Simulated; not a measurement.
# Band structure of BaCd₂As₂

BaCd₂As₂, trigonal, space group P3̄m1 (No. 164); a = 4.560 Å and c = 7.756 Å. The bands below were computed with LDA (a plane-wave cutoff of 420 eV and 6 × 6 × 4 k-points). Dots are the computed points. Zero is the top of the valence band.

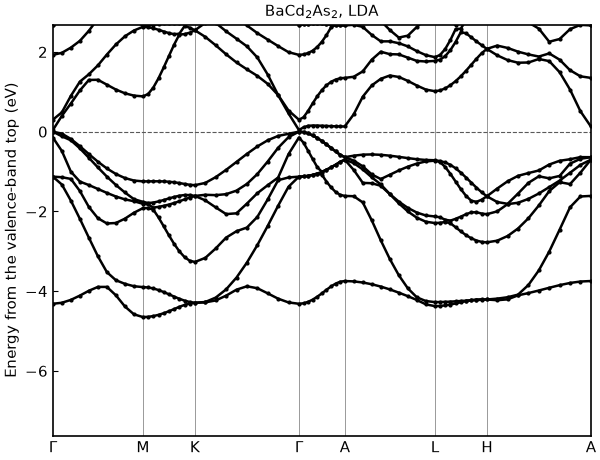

Both band edges lie at Γ on this path. The smallest gap on the path, 0.04 eV, is a vertical one to within 0.01 eV. The uppermost set of filled bands, six in number, spans 4.7 eV on these lines. The run leaves out spin–orbit coupling, which splits some of these bands by up to a few tenths of an eV.

| point | highest filled (eV) | lowest empty (eV) | difference (eV) |
| --- | --- | --- | --- |
| Γ | 0.00 | 0.04 | 0.04 |
| M | −1.25 | 0.89 | 2.13 |
| K | −1.34 | 2.54 | 3.88 |
| A | −0.64 | 0.13 | 0.77 |
| L | −0.72 | 1.01 | 1.73 |
| H | −1.62 | 2.08 | 3.70 |

Cost of the run (SCF and bands, LDA, BaCd2As2, 5 atoms, k-mesh 6×6×4, cutoff 420 eV): 4.3 s of wall time on 1 × NVIDIA H100 80GB HBM3 (shared by up to 3 runs) with 4 threads of AMD EPYC 7R13 (Zen 3), shared host.
